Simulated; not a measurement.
# Effective band structure of ZnCu2SnS4, part 2 of 2

Aim: the bands of ZnCu2SnS4 unfolded onto the small cell's zone, to see what the superstructure does to them. Spin–orbit coupling is left out of the bands unless a step names it.

DFT, LDA, plane-wave PAW, default files, scalar-relativistic.

So far: The structure; Unfolding onto the small cell.

## (2) Unfolding onto the small cell (continued)

Shapes are the site's partial DOS without matrix elements, which overweights lines from ligand s bands. Emission peaks, by row:

```tsv
line	energy (eV)	height (%)
Zn L-alpha	-7.4	100
Cu L-alpha	-3.8	33.12
Cu L-alpha	-2.15	100
S K-beta	-4.15	100
S K-beta	-0.95	41.3
S K-beta, E along x	-4.15	101.7
S K-beta, E along x	-0.85	41.5
S K-beta, E along y	-4.15	101.7
S K-beta, E along y	-0.85	41.5
S K-beta, E along z	-3.95	97.97
S K-beta, E along z	-1.15	42.97
S L2,3	-13.4	100
S L2,3	-8.3	6.888
S L2,3	-1.4	7.9
```

Recipe: projected DOS times atomic cross section and asymmetry factor (linear light, 0° from the polarisation), occupied states only, Fermi edge at 20 K, a Lorentzian width of 0.2 eV growing by 0.08 eV per eV of binding energy, and a resolution of 0.2 eV. Curves are cut 10 eV under the photon energy, above any shell that the free atom's threshold puts out of reach, or at the lower edge of the window: 11.2 eV at 21.2 eV, 23.9 eV at 150 eV, 23.9 eV at 400 eV, 23.9 eV at 1486.7 eV and 23.9 eV at 9251.7 eV. A star in tables and legends marks shells that hold the states left over by the projection (1.0 % of the filled ones), a stand-in for orbitals that the files don't project on. Matrix elements of the solid and inelastic losses aren't modelled, nor non-dipole terms, which matter above 3 keV.

How the area divides among the shells (%):

```tsv
shell	21.2 eV	150 eV	400 eV	1486.7 eV	9251.7 eV
Sn 5s	0.0	0.3	0.4	1.4	12.5
Sn 5p	3.5	0.1	0.3	1.1	4.5
Sn 4d	0.0	0.3	19.0	47.4	30.2
Zn 4s	0.0	0.1	0.2	0.5	3.3
Zn 3d	5.0	30.2	26.3	12.8	2.1
Cu 4s	0.1	0.1	0.2	0.6	3.6
Cu 3d	15.8	52.9	40.5	18.0	2.7
S 3s	0.0	4.6	5.0	12.1	38.6
S 3p	75.4	11.5	8.2	6.1	2.4
```

Cross sections used, in Mb an electron:

```tsv
shell	21.2 eV	150 eV	400 eV	1486.7 eV	9251.7 eV
Sn 5s	0.0091	0.020	0.0053	6.1e-4	1.8e-5
Sn 5p	0.64	0.0077	0.0029	3.7e-4	5.4e-6
Sn 4d	-	0.036	0.054	0.0037	1.0e-5
Zn 4s	0.018	0.016	0.0038	4.0e-4	7.9e-6
Zn 3d	0.39	0.51	0.066	0.0011	8.4e-7
Cu 4s	0.027	0.011	0.0027	2.8e-4	5.4e-6
Cu 3d	0.80	0.44	0.051	8.0e-4	5.7e-7
S 3s	-	0.067	0.013	9.8e-4	1.0e-5
S 3p	1.1	0.071	0.0092	2.5e-4	5.0e-7
```

States with weight above 0.08 nearest the zero at Γ of the zone, within the window kept, -8.4 to 3.7 eV (levels that the program groups as degenerate share a row):

```tsv
E (eV)	weight, total
-3.83	0.54
-3.26	0.71
-2.36	0.48
-2.31	0.50
-0.28	0.79
-0.17	0.73
-0.14	1.55
1.64	0.12
2.84	0.24
3.40	0.56
```

States with weight above 0.08 nearest the zero at X of the zone, within the window kept, -8.4 to 3.7 eV (levels that the program groups as degenerate share a row):

```tsv
E (eV)	weight, total
-4.02	0.50
-2.91	0.13
-2.65	0.47
-2.18	0.50
-2.12	0.99
-1.63	0.50
1.01	0.27
1.69	0.96
2.88	0.23
3.66	0.50
```

States with weight above 0.08 nearest the zero at U of the zone, within the window kept, -8.4 to 3.7 eV (levels that the program groups as degenerate share a row):

```tsv
E (eV)	weight, total
-3.30	0.11
-2.37	0.48
-2.31	0.16
-2.25	0.40
-1.99	0.41
-1.77	0.44
-1.57	0.52
1.02	0.15
2.35	0.62
2.62	0.13
```

States with weight above 0.08 nearest the zero at K of the zone, within the window kept, -8.4 to 3.7 eV (levels that the program groups as degenerate share a row):

```tsv
E (eV)	weight, total
-3.57	0.09
-3.33	0.45
-2.17	0.49
-2.08	0.56
-1.50	0.36
-1.03	0.24
-0.32	0.24
0.89	0.22
2.54	0.58
2.99	0.21
```

At this lattice the functional leaves a pressure of -3.3 GPa, which narrows the bands against the functional's own equilibrium. At the Fermi level the DOS is 0.01 states/eV a cell, a small value.

## (3) Other settings

This step: DFT, LDA, plane-wave PAW, default files, scalar-relativistic; changed: scf.occupations.method = "tetrahedron_uncorrected", hamiltonian.dispersion = "d3bjatm".

Some settings are changed to see whether the read-outs move.

input.yaml

```yaml
crystal:
  lattice:
    - [-2.69849154, 2.69849154, 5.39558844]
    - [2.69849154, -2.69849154, 5.39558844]
    - [2.69849154, 2.69849154, -5.39558844]
  atoms:
    - { symbol: Sn, position: [0.5, 0.5, 0.0] }
    - { symbol: Zn, position: [0.0, 0.0, 0.0] }
    - { symbol: Cu, position: [0.75, 0.25, 0.5] }
    - { symbol: Cu, position: [0.25, 0.75, 0.5] }
    - { symbol: S, position: [0.10877707, 0.10877707, 0.48407441] }
    - { symbol: S, position: [0.62470266, 0.62470266, 0.51592559] }
    - { symbol: S, position: [0.37529734, 0.89122293, 0.0] }
    - { symbol: S, position: [0.89122293, 0.37529734, 0.0] }
kpoints:
  mp_grid: { grid: [10, 10, 10] }
scf:
  occupations: { method: tetrahedron_uncorrected }
  n_extra_bands: 11
hamiltonian:
  xc: lda
  pseudopotentials: { kind: paw }
  dispersion: d3bjatm
output:
  forces: true
  stress: true
  eigenstates:
    kpoints:
      - [0.0, 0.0, 0.0]
      - [0.12501075, -0.12501075, 0.12501075]
      - [0.2500215, -0.2500215, 0.2500215]
      - [0.37503225, -0.37503225, 0.37503225]
      - [-0.499957, 0.499957, -0.499957]
      - [-0.4374835, -0.3125595, 0.43757]
      # [... 12 more points ...]
      - [0.250021, -0.250021, -0.249935]
      - [0.375032, -0.375032, -0.374946]
    e_range: [-9.0, 4.0]
    unfold: { supercell_matrix: [[1, -2, 0], [1, 0, -2], [0, 1, 1]] }
```

The run is started by

```
> dft run input.yaml --threads 4 --pin off --max-ram 10240MiB --backend cpu --events-out ev --progress --plain --runs-dir out
```

Numbers of over 12 decimals in the logs are rounded to 6 here.

Log:

```text
Warning: the engine holds no damping parameters fitted to this dispersion correction and functional, so the run takes those fitted to pbe (hamiltonian.dispersion, under Limitations)
[...]
Crystal: 8 atoms, lattice volume = 157.160 Å³
Basis set: ecut = 420 eV, 3067 PW (Γ)
Bands: 55, of which v1, the nominal top of the filled ones, is band 44 counted from 1 (43 counted from 0)
Symmetry: 8 space group operations
[...]
k-points: 102 of 1000 (time reversal used)
[...]
SCF iter   1: F=—  HF=-25721.751789 eV  |F-HF|=—  |Δ(HF+E_count)|=         —  Δρ=1.02e-2  dr2=1.01e-1  ethr=1.77e-3  ⟨swp⟩=6.9  Hψ=24286  notcnv=0  defer=52
[...]
SCF iter   9: F=-25721.721757 eV  HF=-25721.721757 eV  |F-HF|=5.42e-8  |Δ(HF+E_count)|=   2.42e-8  Δρ=5.69e-6  dr2=4.42e-8  ethr=1.14e-10  ⟨swp⟩=7.3  Hψ=23192  notcnv=0
SCF 1 converged in 9 iterations: F = -25721.721757 eV  dr2 = 4.42e-8
[...]
NSCF: frozen V_eff on 20 k-points
SCF converged after 9 iterations
Free energy (F): -25721.721757 eV
[...]
Internal energy: -25721.721757 eV  (E = F + TS)
E sigma→0 (E₀):  -25721.721757 eV
Fermi energy:    8.063943 eV
[...]
--- Forces (eV/Å), atoms counted from 1 ---
  atom   1  Sn     0.00000000    -0.00000000     0.00000000
  atom   2  Zn     0.00000000    -0.00000000     0.00000000
  atom   3  Cu     0.00000000    -0.00000000     0.00000000
  atom   4  Cu     0.00000000    -0.00000000     0.00000000
  atom   5  S     -0.08195815    -0.08195815    -0.21517615
  atom   6  S      0.08195815     0.08195815    -0.21517615
  atom   7  S      0.08195815    -0.08195815     0.21517615
  atom   8  S     -0.08195815     0.08195815     0.21517615
  max |Σ_I F_I| component: 3.33e-16 eV/Å
--- Stress (GPa, compression-positive) ---
       -6.074499      -0.000000       0.000000
       -0.000000      -6.074499       0.000000
        0.000000       0.000000      -5.842926
  P = ⅓ Tr σ = -5.9973 GPa (-59.973 kbar)
--- Band table (eV; the first three rows and the last of 102) ---
  k-point 0: bands = [... 40 lower, 6.3298, 7.9243, 8.0301, 8.0639, 8.0639, 9.8455, 11.0394, 11.6047, ... 7 higher]
  k-point 1: bands = [... 40 lower, 6.3798, 7.4608, 7.7961, 8.0353, 8.5986, 10.0963, 11.1750, 11.5647, ... 7 higher]
  k-point 2: bands = [... 40 lower, 6.7458, 6.9182, 7.4129, 7.9468, 9.0045, 10.6147, 11.1479, 11.6090, ... 7 higher]
  k-point 101: bands = [... 40 lower, 6.5709, 6.6710, 7.3698, 7.3698, 9.2186, 9.8925, 9.8925, 10.0238, ... 7 higher]
```

Wall time 15 s (4 threads of Intel Xeon 6975P-C (Granite Rapids), shared host); peak memory 1.1 GiB; 58 s of CPU time.

Numbers from this step:

```yaml
free_energy: -25721.7218 eV
fermi_energy: 8.064 eV
pressure: -5.997 GPa
```

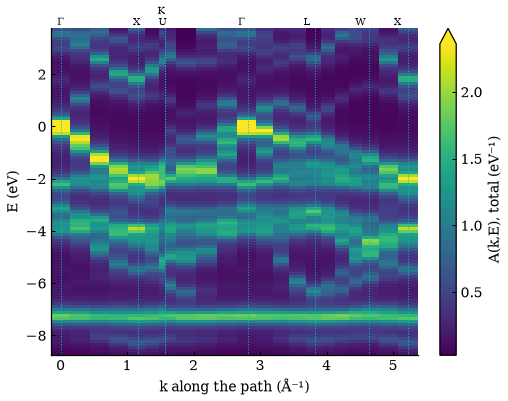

A(k,E), total over k along the path and E. Zero: Fermi level.

Peaks of A(k,E) at the labelled points: for each region the eleven nearest the zero at most, each over 6 % of that point's highest, and the highest may be left out; weight and spread sum the levels within three half widths or 0.3 eV, so near peaks share levels. Peaks of the spectral function, the first 40 of 64 rows:

```tsv
point	weight on	E (eV)	A (1/eV)	weight near the peak	rms spread of levels (eV)
Γ	total	-7.26	1.893	1.338	0.096
Γ	total	-4	1.268	1.165	0.205
Γ	total	-3.7	1.275	1.843	0.389
Γ	total	-3.12	1.372	1.249	0.279
Γ	total	-2.2	1.658	0.981	0.034
Γ	total	-0.04	4.567	3.067	0.058
Γ	total	1.78	0.279	0.119	0
Γ	total	3	0.521	0.807	0.259
Γ	total	3.54	0.971	0.823	0.266
X	total	-8.28	0.708	0.385	0
X	total	-7.3	1.743	1.282	0.118
X	total	-5.46	0.943	0.563	0.075
X	total	-4.32	1.277	1.908	0.259
X	total	-3.94	2.117	1.665	0.192
X	total	-2.48	1.25	2.089	0.264
X	total	-2	2.593	2.46	0.318
X	total	-1.52	1.244	2.021	0.226
X	total	1.18	0.587	0.268	0
X	total	1.82	1.61	0.974	0.017
X	total	3.02	0.469	0.227	0
U	total	-8.18	0.609	0.313	0
U	total	-7.26	1.687	1.304	0.128
U	total	-5.9	0.517	0.703	0.238
U	total	-5.12	1.483	1.273	0.207
U	total	-4.28	0.861	1.155	0.295
U	total	-3.88	1.104	1.143	0.284
U	total	-2.14	1.93	1.906	0.234
U	total	-1.62	1.658	1.973	0.277
U	total	1.16	0.293	0.15	0
U	total	2.5	1.119	0.801	0.12
U	total	3.54	0.531	0.295	0
K	total	-6.1	1.067	0.594	0.038
K	total	-5	1.48	0.902	0.084
K	total	-3.98	1.462	1.432	0.258
K	total	-3.22	1.022	0.861	0.243
K	total	-1.98	1.754	1.094	0.076
K	total	-1.36	0.869	1.199	0.417
K	total	-0.92	0.614	0.625	0.225
K	total	-0.2	0.478	0.239	0
K	total	1.04	0.404	0.221	0
```

The largest force, 0.24 eV/Å, shows that the atoms would still move at this level, mesh and basis. At -6.0 GPa the cell is away from the equilibrium volume of this level: left free, it would shrink.

## (4) Results

```json
{"least gap of the main run, on its meshes and path": "under 0.05 eV or none", "weight of the stored levels near the edges (6 eV each way at most) held by levels of under half a state": "63 %, in 17.2 levels a point", "strongest listed peak within 13 eV of the zero, at 1486.7 eV": "2.2 eV binding, mostly Cu 3d", "strongest listed peak within 13 eV of the zero, at 21.2 eV": "4.2 eV binding, mostly S 3p", "Zn 3d centre of the filled part": "-7.26 eV (10.0 states an atom)"}
```

In ZnCu2SnS4, 4 % of the unfolded weight of the stored levels near the edges (6 eV each way at most) lies in levels of weight 0.8 or more, which follow one band of the small cell, and 63 % in levels under 0.5; close or degenerate levels can share a band's weight without a visible splitting, and the cell has no clear gap on its mesh. At 21.2 eV the valence spectrum has its highest listed peaks within 10.8 eV at 0.8 eV (S 3p), 2.1 eV (Cu 3d), 4.2 eV (S 3p) and 7.4 eV (mixed, Zn 3d leading). At 1486.7 eV the valence spectrum has its highest listed peaks within 13 eV at 2.2 eV (Cu 3d), 4.0 eV (mixed, Cu 3d leading) and 7.4 eV (Zn 3d), and the deeper Sn 4d line at 22.3 eV is higher still (without the spin–orbit splitting that a measurement shows). The shell named is the one with most of the intensity, cross sections included, not always the one with most states there. In the main run, from 1486.7 eV towards hard X-rays the S 3s share grows by 27 points, as its cross section falls more slowly with photon energy than those of the shells it gains on. The run has no spin polarisation and ends without a clear gap; a semilocal functional can close a small gap by letting bands overlap. The structure comes from a computed Materials Project entry, not from a measurement. Semilocal functionals put filled localised shells such as Sn 4d too near the top of the filled states. Spin–orbit coupling is left out, which matters for the heavy atoms here. The small cell is a construct: the lattice that results if the sites told apart by the superstructure are taken as alike. No such crystal need exist. Point labels of the unfolded spectra are those of the small cell's ideal zone; band tables of other cells use their own zones, and a strained cell shifts the points a little. In an ordered cell, fractional weights come from the new period, which folds the small cell's bands onto each other and mixes them.

[Logs are printed without paths, hosts, clocks, repeated set-up lines and the standing remarks that a program may print on its own settings, such as how far it seeks lower states.]

[Hosts, paths, dates, database ids (printed as entryN), source tags and the programs' standing remarks are cut or masked in the printed files.]

[Maps of the electrostatic potential energy from the program leave out the sawtooth potential of an applied field or a dipole correction, so their vacuum need not be flat; work functions include it.]
